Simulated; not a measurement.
## EuAsPt: which magnetic order is lowest

Does EuAsPt prefer parallel or opposed moments?

Method: PBEsol with U = 6 eV on Eu f; plane-wave spin-polarised DFT, collinear, default PAW files, self-consistent single point.

**What experiment says.**

For EuPtAs, tetragonal LaPtSi-type (Pb-flux-grown single crystal, field-polarised state, 2 K), “Complex magnetic phase diagram in noncentrosymmetric EuPtAs” (2021, arxiv:2111.03879) gives, by isothermal magnetisation: moment (saturated moment per Eu, field along c above 8.2 T) 7 μB [Field-polarised saturation moment along c, not the zero-field ordered moment of the …].

## (1) The structure

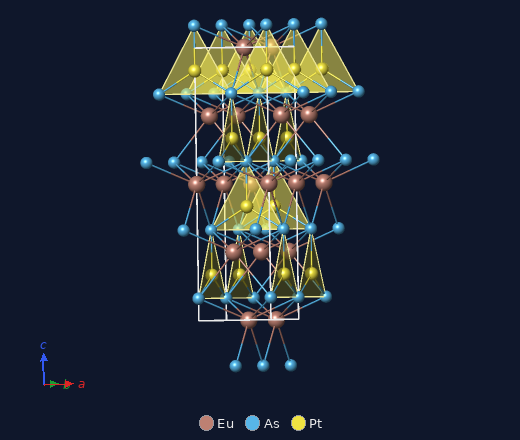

The cell as given, slightly off an axis (europium pink, arsenic blue, platinum yellow). 1×2×1 cells are drawn. This picture shows the conventional cell, with its axes. Some periodic images of atoms are drawn too.

As a file:

```cif
data_structure
_symmetry_space_group_name_H-M 'P 1'
_symmetry_Int_Tables_number 1
_cell_length_a 8.0500
_cell_length_b 8.0500
_cell_length_c 8.0500
_cell_angle_alpha 149.523
_cell_angle_beta 149.523
_cell_angle_gamma 43.642
_cell_volume 133.82
loop_
_atom_site_label
_atom_site_type_symbol
_atom_site_fract_x
_atom_site_fract_y
_atom_site_fract_z
_atom_site_occupancy
Eu1 Eu 0.74954 0.74954 0.00000 1
Eu2 Eu 0.49954 0.99954 0.50000 1
As3 As 0.33151 0.33151 0.00000 1
As4 As 0.08151 0.58151 0.50000 1
Pt5 Pt 0.91603 0.41603 0.50000 1
Pt6 Pt 0.16603 0.16603 0.00000 1
```

## (2) Start 1: ferro ++

The first start has every moment pointing the same way.

The input, input.yaml:

```yaml
crystal:
  lattice:
    - [-2.1158131556, 2.1158131556, 7.4732050028]
    - [2.1158131556, -2.1158131556, 7.4732050028]
    - [2.1158131556, 2.1158131556, -7.4732050028]
  atoms:
    - { symbol: Eu, position: [0.74953758, 0.74953758, 0.0], spin: 7.0 }
    - { symbol: Eu, position: [0.49953758, 0.99953758, 0.5], spin: 7.0 }
    - { symbol: As, position: [0.33150603, 0.33150603, 0.0] }
    - { symbol: As, position: [0.08150603, 0.58150603, 0.5] }
    - { symbol: Pt, position: [0.91603045, 0.41603045, 0.5] }
    - { symbol: Pt, position: [0.16603045, 0.16603045, 0.0] }
magnetization:
  spin_polarized: true
kpoints:
  mp_grid: { grid: [12, 12, 12] }
hamiltonian:
  xc: pbesol
  hubbard: { sites: [{ species: Eu, l: f, u_eff: 6.0 }] }
scf:
  occupations: { method: fermi_dirac, width: 0.1 }
  lower_state_search: "off"
checkpoint:
  write: ground.run
  compress: false
  write_wavefunctions: false
  write_every: 100000
```

Command:

```sh
dft run input.yaml --threads 4 --pin off --max-ram 8192MiB --backend cpu --events-out ev --progress --plain --runs-dir out
```

Numbers of over 12 decimals in the logs are rounded to 6 here.

The program printed:

```text
basis.fft_grid_basis auto: the FFT boxes are laid along the combinations [[1, 0, 1], [0, 1, 1], [0, 0, 1]] of the cell's own vectors, 4.232, 4.232 and 8.050 Å long. The dense box has 30×30×54 points. Along the cell's own vectors, as sized, it would have 54×54×54, 3.24 times as many. Of the 8 symmetry operations that the crystal satisfies within crystal.symmetry.tolerance (time reversal apart; of a slab, those that ke [...]
Eu: projections on atomic orbitals take those of the free atom [Kr 4d10] 4f7 5s2 5p6 5d0 6s2, of charge +0.00 (hamiltonian.pseudopotentials.projection_atoms); the dataset's partial waves leave at most 1.0e-3 of an orbital's norm unspanned inside its sphere
As: projections on atomic orbitals take those of the free atom [Ar] 3d10 4s2 4p3, of charge +0.00 (hamiltonian.pseudopotentials.projection_atoms); the dataset's partial waves leave at most 1.7e-6 of an orbital's norm unspanned inside its sphere
Pt: projections on atomic orbitals take those of the free atom [Kr 4d10 4f14] 5s2 5p6 5d9 6s1, of charge +0.00 (hamiltonian.pseudopotentials.projection_atoms); the dataset's partial waves leave at most 9.1e-5 of an orbital's norm unspanned inside its sphere
Engine: dft, aarch64-unknown-linux-gnu
Pseudopotentials: kind: paw
Pseudopotential: Eu, paw, valence charge 17, recommended cutoff 420 eV (normal), Eu.paw
Pseudopotential: As, paw, valence charge 15, recommended cutoff 420 eV (normal), As.paw
Pseudopotential: Pt, paw, valence charge 18, recommended cutoff 420 eV (normal), Pt.paw
Functional definition: PBEsol
  exchange = pbesol_x
  correlation = pbesol_c
Crystal: 6 atoms, lattice volume = 133.820 Å³
Basis set: ecut = 420 eV, 2585 PW (Γ), FFT grids on a1+a3, a2+a3, a3
Bands: 69, of which v1, the nominal top of the filled ones, is band 50 counted from 1 (49 counted from 0)
Symmetry: 8 space group operations
Space group: I41md (ITA 109), of the structure as read, at distance tolerance 5.1e-5 Å
Magnetic group: BNS 109.239 (UNI 899), of the structure as read, at distance tolerance 5.1e-5 Å
k-points: 163 of 1728 (time reversal used)
Non-local potential: Eu, projectors of the file, l = 0: 3, l = 1: 2, l = 2: 2, l = 3: 3
Non-local potential: As, projectors of the file, l = 0: 2, l = 1: 2, l = 2: 3, l = 3: 1
Non-local potential: Pt, projectors of the file, l = 0: 3, l = 1: 2, l = 2: 2, l = 3: 1
PAW form: soft (Blöchl's): semilocal exchange-correlation on the pseudo side does not see the compensation charge
PAW frozen core: Eu, regenerated for the run's functional, and the local potential with it (the file was generated under x = pbe(κ = 0.804, μ = 0.219515), c = pbe(β = 0.066725))
PAW frozen core: As, regenerated for the run's functional, and the local potential with it (the file was generated under x = pbe(κ = 0.804, μ = 0.219515), c = pbe(β = 0.066725))
PAW frozen core: Pt, regenerated for the run's functional, and the local potential with it (the file was generated under x = pbe(κ = 0.804, μ = 0.219515), c = pbe(β = 0.066725))
PAW one-centre angular grid: Eu, 590 points (default); XC on 64 Gauss nodes
PAW one-centre angular grid: As, 590 points (default); XC on 64 Gauss nodes
PAW one-centre angular grid: Pt, 590 points (default); XC on 64 Gauss nodes
Initial density: superposition of atomic densities (chi_scale 0.1, normalization cell)
Starting moments: Σ|m| = 14 μB on 2 of 6 sites
Initial wavefunctions: pseudopotential atomic-orbital guess
Functional: x = pbesol(κ = 0.804, μ = 0.123457), c = pbesol(β = 0.046)
SCF iter   1: F=—  HF=-51726.207836 eV  |F-HF|=—  |Δ(HF+E_count)|=         —  Δρ=2.53e-1 (↑2.53e-1 ↓1.91e-1)  dr2=1.51e1  dr2_m=5.89e1  M=14.783 μB ∫|m|=15.145 μB  β_m=1.00  ethr=3.10e-3  ⟨swp⟩=5.9  Hψ=75226  notcnv=0  defer=40
preconditioner: auto → Kerker (q_TF=auto, 2.599 Å⁻¹)  [metal: Δε(μ)=0.001 eV  Ē_g=10.942 eV  σ=0.100 eV  W_gap=0.00  n_scr=42 (ndim 8)  ℏωp=24.9 eV  f_vac=0.000  D(μ)=3.52/eV (n_scr^D=24)]
spin=Collinear: Kerker preconditioning applied to the charge; magnetization (m = ρ↑ − ρ↓) channel mixes plain (no charge-response kernel on spin).
SCF iter   2: F=—  HF=-51711.461342 eV  |F-HF|=—  |Δ(HF+E_count)|=    1.47e1  Δρ=4.68e-2 (↑4.68e-2 ↓2.27e-2)  dr2=2.64e0  dr2_m=1.11e0  M=14.222 μB ∫|m|=14.617 μB  β_m=1.00  ethr=3.10e-3  ⟨swp⟩=3.2  Hψ=53433  notcnv=0  defer=2101
SCF iter   3: F=—  HF=-51717.877972 eV  |F-HF|=—  |Δ(HF+E_count)|=    6.42e0  Δρ=1.26e-2 (↑1.26e-2 ↓6.72e-3)  dr2=3.90e-1  dr2_m=2.57e-2  M=14.058 μB ∫|m|=14.389 μB  β_m=1.00  ethr=2.64e-3  ⟨swp⟩=4.1  Hψ=53410  notcnv=0  defer=2212
SCF iter   4: F=—  HF=-51722.463086 eV  |F-HF|=—  |Δ(HF+E_count)|=    4.59e0  Δρ=4.72e-3 (↑4.72e-3 ↓4.67e-3)  dr2=1.27e-1  dr2_m=6.51e-3  M=14.002 μB ∫|m|=14.308 μB  β_m=1.00  ethr=3.90e-4  ⟨swp⟩=3.4  Hψ=41984  notcnv=0  defer=2230
SCF iter   5: F=—  HF=-51725.871252 eV  |F-HF|=—  |Δ(HF+E_count)|=    3.41e0  Δρ=2.80e-3 (↑2.80e-3 ↓2.58e-3)  dr2=1.23e-2  dr2_m=5.56e-3  M=13.987 μB ∫|m|=14.290 μB  β_m=0.30  ethr=1.27e-4  ⟨swp⟩=2.5  Hψ=42884  notcnv=0  defer=2267
Mixer restart at iter 5: flushing history
spin-set hold released at iteration 5 (site moments contracting): the magnetisation degrees of freedom join the quasi-Newton model from the next iteration; the mixer history was flushed
SCF iter   6: F=—  HF=-51727.102300 eV  |F-HF|=—  |Δ(HF+E_count)|=    1.23e0  Δρ=3.07e-3 (↑3.07e-3 ↓3.04e-3)  dr2=8.03e-3  dr2_m=9.50e-3  M=13.981 μB ∫|m|=14.280 μB  β_m=0.63  ethr=1.23e-5  ⟨swp⟩=2.6  Hψ=43076  notcnv=0  defer=2265
SCF iter   7: F=—  HF=-51728.309602 eV  |F-HF|=—  |Δ(HF+E_count)|=    1.21e0  Δρ=2.43e-3 (↑2.43e-3 ↓1.23e-3)  dr2=2.54e-3  dr2_m=3.91e-3  M=13.968 μB ∫|m|=14.261 μB  β_m=0.81  ethr=8.03e-6  ⟨swp⟩=3.1  Hψ=49053  notcnv=0  defer=2261
SCF iter   8: F=—  HF=-51728.312511 eV  |F-HF|=—  |Δ(HF+E_count)|=   2.91e-3  Δρ=6.22e-4 (↑6.22e-4 ↓3.59e-4)  dr2=1.12e-3  dr2_m=6.44e-5  M=13.978 μB ∫|m|=14.270 μB  β_m=0.74  ethr=2.54e-6  ⟨swp⟩=2.1  Hψ=32018  notcnv=0  defer=2254
SCF iter   9: F=—  HF=-51728.312148 eV  |F-HF|=—  |Δ(HF+E_count)|=   3.63e-4  Δρ=6.56e-4 (↑6.56e-4 ↓1.56e-4)  dr2=5.62e-4  dr2_m=1.57e-4  M=13.971 μB ∫|m|=14.265 μB  β_m=0.65  ethr=1.12e-6  ⟨swp⟩=2.0  Hψ=36791  notcnv=0  defer=2247
SCF iter  10: F=—  HF=-51728.312013 eV  |F-HF|=—  |Δ(HF+E_count)|=   1.34e-4  Δρ=2.37e-4 (↑2.37e-4 ↓9.42e-5)  dr2=1.21e-4  dr2_m=2.09e-5  M=13.973 μB ∫|m|=14.267 μB  β_m=0.82  ethr=5.62e-7  ⟨swp⟩=2.0  Hψ=24573  notcnv=0  defer=2240
SCF iter  11: F=—  HF=-51728.311988 eV  |F-HF|=—  |Δ(HF+E_count)|=   2.52e-5  Δρ=7.71e-5 (↑7.71e-5 ↓3.94e-5)  dr2=1.83e-5  dr2_m=1.87e-6  M=13.974 μB ∫|m|=14.268 μB  β_m=0.70  ethr=1.21e-7  ⟨swp⟩=2.3  Hψ=34438  notcnv=0  defer=2240
SCF iter  12: F=—  HF=-51728.311972 eV  |F-HF|=—  |Δ(HF+E_count)|=   1.64e-5  Δρ=2.30e-5 (↑2.30e-5 ↓1.10e-5)  dr2=9.69e-7  dr2_m=1.85e-7  M=13.975 μB ∫|m|=14.269 μB  β_m=0.83  ethr=1.83e-8  ⟨swp⟩=2.0  Hψ=35223  notcnv=0  defer=2240
SCF iter  13: F=—  HF=-51728.311972 eV  |F-HF|=—  |Δ(HF+E_count)|=   4.39e-7  Δρ=6.32e-6 (↑6.32e-6 ↓5.79e-6)  dr2=1.78e-7  dr2_m=5.74e-9  M=13.975 μB ∫|m|=14.269 μB  β_m=0.91  ethr=9.69e-10  ⟨swp⟩=2.1  Hψ=35777  notcnv=0  defer=2240
SCF iter  14: F=-51728.311972 eV  HF=-51728.311972 eV  |F-HF|=9.68e-9  |Δ(HF+E_count)|=   3.30e-9  Δρ=2.35e-6 (↑2.35e-6 ↓1.66e-6)  dr2=1.96e-8  dr2_m=1.76e-9  M=13.975 μB ∫|m|=14.269 μB  ethr=1.00e-10  ⟨swp⟩=12.2  Hψ=93720  notcnv=0
SCF 1 converged in 14 iterations: F = -51728.311972 eV  dr2 = 1.96e-8
  greatest PAW one-centre occupation: 1.000 electrons in one spin orbital (limit 2), on the Eu atom at site 1 (counted from 0), in its partial waves of l = 0
SCF converged after 14 iterations
Magnetization: 13.9748 μB (56.9874 up, 43.0126 down)
Absolute magnetization: 14.2659 μB (∫|ρ↑−ρ↓|, with the PAW one-centre terms)
Spin contamination: 0.1469 ħ² per cell (⟨S²⟩ above its minimum at these occupations)
Per-site moments (μB) at R_I (Å): [(6.889118, 1.333740), (6.889118, 1.333740), (-0.028071, 1.016516), (-0.028071, 1.016516), (-0.035722, 1.016516), (-0.035722, 1.016516)]
Free energy (F): -51728.311972 eV
Harris-Foulkes:  -51728.311972 eV  (|F-HF|=9.68e-9)
Internal energy: -51728.229066 eV  (E = F + TS)
E sigma→0 (E₀):  -51728.270519 eV
Entropy (-TS):   -0.082906 eV (-13.818 meV/atom)
Fermi energy:    14.007477 eV
--- Per-component energies (eV) ---
  E_band       = -856.193984
  E_kinetic    = 2192.528881
  E_local      = -11000.304990  (includes V_loc(G=0)·N_el)
  E_nonlocal   = 33.760585
  E_hartree    = 4856.565977
  E_xc         = -1031.568567
  E_vxc        = -1170.411181  (∫ρ·V_xc dr)
  E_hubbard    = 0.385191  (on-site DFT+U / exact-exchange correction)
  E_vhub       = -41.018406  (the Hubbard potential's part of the band-sum identity)
  E_paw        = -34803.469226  (= ΣΔE_a)
  E_vpaw       = -583.874425  (= ΣTr[D̂ρ^β])
  E_aug_tail   = 0.000370  (compensation charges beyond the density's cutoff)
  E_ewald      = -11979.807769
  E_core_change = 3.680482  (= ΣΔE_core)
  E_smearing   = -0.082906  (= −TS)
  E_closure    = -0.000000  (closes the sum)
  Σ components = -51728.311972   (vs F -51728.311972, Δ=0.00e0)
Occupation matrices written to <dir>
```

The job ended after 3.9 min (4 threads of Arm Neoverse N1, shared host; peak memory 2.5 GiB).

In the SCF lines HF is the Harris–Foulkes energy and dr2 the Hartree energy of the density residual, in eV; the loop may stop once dr2 is under the threshold and the program's other checks hold. Hψ counts applications of the Hamiltonian.

Site moment by atom:

```
atom  site moment (μB)
 Eu1              6.89
 Eu2              6.89
 As3             -0.03
 As4             -0.03
 Pt5             -0.04
 Pt6             -0.04
```

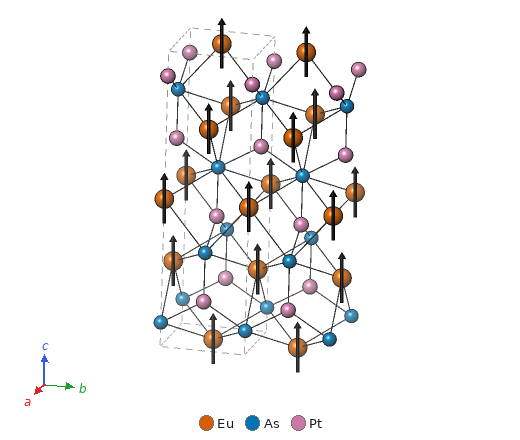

Site moment as arrows, the longest 6.89 μB. Up and down stand for the sign. Arrows give size and sign along the axis of quantisation, drawn up and down the page. 1×2×1 conventional cells are drawn. Some periodic images of atoms are drawn too.

The run ends ferromagnetic, with moments up to 6.89 μB.

## (3) Order 2, typed as antiferro q=(0,1/2,0) +−+−

Wavevectors q are in fractions of the reciprocal vectors of the first cell as typed.

Now an order with opposed moments, at the same cutoff and smearing.

The cell is doubled to 12 atoms to hold this order.

input.yaml, the sections that differ from step 2:

```yaml
crystal:
  lattice:
    - [-2.1158131556, 2.1158131556, 7.4732050028]
    - [4.2316263112, -4.2316263112, 14.9464100056]
    - [2.1158131556, 2.1158131556, -7.4732050028]
  atoms:
    - { symbol: Eu, position: [0.74953758, 0.37476879, 0.0], spin: 7.0 }
    - { symbol: Eu, position: [0.74953758, 0.87476879, 0.0], spin: -7.0 }
    - { symbol: Eu, position: [0.49953758, 0.49976879, 0.5], spin: 7.0 }
    - { symbol: Eu, position: [0.49953758, 0.99976879, 0.5], spin: -7.0 }
    - { symbol: As, position: [0.33150603, 0.165753015, 0.0] }
    - { symbol: As, position: [0.33150603, 0.665753015, 0.0] }
    - { symbol: As, position: [0.08150603, 0.290753015, 0.5] }
    - { symbol: As, position: [0.08150603, 0.790753015, 0.5] }
    - { symbol: Pt, position: [0.91603045, 0.208015225, 0.5] }
    - { symbol: Pt, position: [0.91603045, 0.708015225, 0.5] }
    - { symbol: Pt, position: [0.16603045, 0.083015225, 0.0] }
    - { symbol: Pt, position: [0.16603045, 0.583015225, 0.0] }
kpoints:
  mp_grid: { grid: [12, 6, 12] }
# magnetization, hamiltonian, scf, checkpoint: as in step 2
```

The program printed:

```text
Error: checkpoint.write: ground.run already holds an earlier run's record — point checkpoint.write elsewhere, resume that run or, if it is complete, take its recorded result, or move the directory away; unasked, a fresh run replaces only a completed run, and never one that it reads
`dft run` on that run's directory resumes the run, reports it if it is complete, or says why it cannot. `--resume` on an input does so where the record shows the same inputs, and else moves that run aside where it may
```

It took 0.94 s on 4 threads; peak memory 0.27 GiB.

The input was rejected at the start.

The program's message: “Error: checkpoint.write: ground.run already holds an earlier run's record — point checkpoint.write elsewhere, resume that run or, if it is complete, take its recorded result, or move the directory awa …”

The program's reason: checkpoint.write: ground.run already holds an earlier run's record — point checkpoint.write elsewhere, resume that run or, if it is complete, take its recorded result, or move the directory away.

## (4) Run 3 (antiferro q=(0,0,1/2) +−+−)

The cell is doubled to 12 atoms to hold this order.

input.yaml, the sections that differ from step 3:

```yaml
crystal:
  lattice:
    - [-2.1158131556, 2.1158131556, 7.4732050028]
    - [2.1158131556, -2.1158131556, 7.4732050028]
    - [4.2316263112, 4.2316263112, -14.9464100056]
  atoms:
    - { symbol: Eu, position: [0.74953758, 0.74953758, 0.0], spin: 7.0 }
    - { symbol: Eu, position: [0.74953758, 0.74953758, 0.5], spin: -7.0 }
    - { symbol: Eu, position: [0.49953758, 0.99953758, 0.25], spin: 7.0 }
    - { symbol: Eu, position: [0.49953758, 0.99953758, 0.75], spin: -7.0 }
    - { symbol: As, position: [0.33150603, 0.33150603, 0.0] }
    - { symbol: As, position: [0.33150603, 0.33150603, 0.5] }
    - { symbol: As, position: [0.08150603, 0.58150603, 0.25] }
    - { symbol: As, position: [0.08150603, 0.58150603, 0.75] }
    - { symbol: Pt, position: [0.91603045, 0.41603045, 0.25] }
    - { symbol: Pt, position: [0.91603045, 0.41603045, 0.75] }
    - { symbol: Pt, position: [0.16603045, 0.16603045, 0.0] }
    - { symbol: Pt, position: [0.16603045, 0.16603045, 0.5] }
kpoints:
  mp_grid: { grid: [12, 12, 6] }
# magnetization, hamiltonian, scf, checkpoint: as in step 3
```

The program printed:

```text
Eu: projections on atomic orbitals take those of the free atom [Kr 4d10] 4f7 5s2 5p6 5d0 6s2, of charge +0.00 (hamiltonian.pseudopotentials.projection_atoms); the dataset's partial waves leave at most 1.0e-3 of an orbital's norm unspanned inside its sphere
As: projections on atomic orbitals take those of the free atom [Ar] 3d10 4s2 4p3, of charge +0.00 (hamiltonian.pseudopotentials.projection_atoms); the dataset's partial waves leave at most 1.7e-6 of an orbital's norm unspanned inside its sphere
[...]
with nothing else changed it takes a maximum of at least 9.06 GiB, with nothing to spare, and 9.96 GiB leaves up to a tenth: --max-ram 9.96GiB where that set the maximum, else more of the term that did, and with no share typed, where 9.96 GiB is over 0.88 of the host's memory or its container's limit, a share of 0.88 or more that holds the maximum too (--max-ram-frac F), where one does; The budget is ten elevenths of [...]
```

Run time: 21 s. Hardware: 4 threads; peak memory 3.4 GiB.

The input was rejected at the start.

The program's message: “Error: memory limit exceeded: the `cold-start seed` phase needs 9.05 GiB against the run's memory maximum of 8.00 GiB; largest carriers: wavefunctions 5.55 GiB, hubbard atomic tables 2.92 GiB, unmodel …”

The program's reason: memory limit exceeded: the `cold-start seed` phase needs 9.05 GiB against the run's memory maximum of 8.00 GiB.

## (5) Start 4: antiferro +−

A self-consistent run from these starting moments shows which magnetic state they lead to.

input.yaml, the sections that differ from step 4:

```yaml
crystal:
  lattice:
    - [-2.1158131556, 2.1158131556, 7.4732050028]
    - [2.1158131556, -2.1158131556, 7.4732050028]
    - [2.1158131556, 2.1158131556, -7.4732050028]
  atoms:
    - { symbol: Eu, position: [0.74953758, 0.74953758, 0.0], spin: 7.0 }
    - { symbol: Eu, position: [0.49953758, 0.99953758, 0.5], spin: -7.0 }
    - { symbol: As, position: [0.33150603, 0.33150603, 0.0] }
    - { symbol: As, position: [0.08150603, 0.58150603, 0.5] }
    - { symbol: Pt, position: [0.91603045, 0.41603045, 0.5] }
    - { symbol: Pt, position: [0.16603045, 0.16603045, 0.0] }
kpoints:
  mp_grid: { grid: [12, 12, 12] }
# magnetization, hamiltonian, scf, checkpoint: as in step 4
```

The program printed:

```text
[...]
Crystal: 6 atoms, lattice volume = 133.820 Å³
Basis set: ecut = 420 eV, 2585 PW (Γ), FFT grids on a1+a3, a2+a3, a3
Bands: 69, of which v1, the nominal top of the filled ones, is band 50 counted from 1 (49 counted from 0)
Symmetry: 4 space group operations
[...]
k-points: 280 of 1728 (time reversal used)
[...]
Per-site moments (μB) at R_I (Å): [(6.892448, 1.333740), (-6.892449, 1.333740), (-0.00719998, 1.016516), (0.00719995, 1.016516), (0.00921635, 1.016516), (-0.0092165, 1.016516)]
Free energy (F): -51728.311670 eV
[...]
Internal energy: -51728.229031 eV  (E = F + TS)
E sigma→0 (E₀):  -51728.270351 eV
Entropy (-TS):   -0.082638 eV (-13.773 meV/atom)
Fermi energy:    14.010442 eV
[...]
Occupation matrices written to <dir>
[key lines of the parts left out:]
SCF converged after 15 iterations
Magnetization: -0.0000 μB (50.0000 up, 50.0000 down)
```

The job ended after 7.5 min (4 threads; peak memory 4.1 GiB).

The run ends antiferromagnetic, with moments up to 6.89 μB, 0.0504 meV an atom above the first run in free energy.

(Continued in part 2 of 2.)

[Logs and program files are shortened in this print: banners, set-up blocks, solver, clock and traceback lines can be left out without a mark of their own.]

[Logs are printed without paths, hosts, clocks, repeated set-up lines and the standing remarks that a program may print on its own settings, such as how far it seeks lower states.]

[Hosts, paths, dates, database ids (printed as entryN), source tags and the programs' standing remarks are cut or masked in the printed files.]

[Where a cell is said to come from a database of computed structures, the database is the Materials Project.]
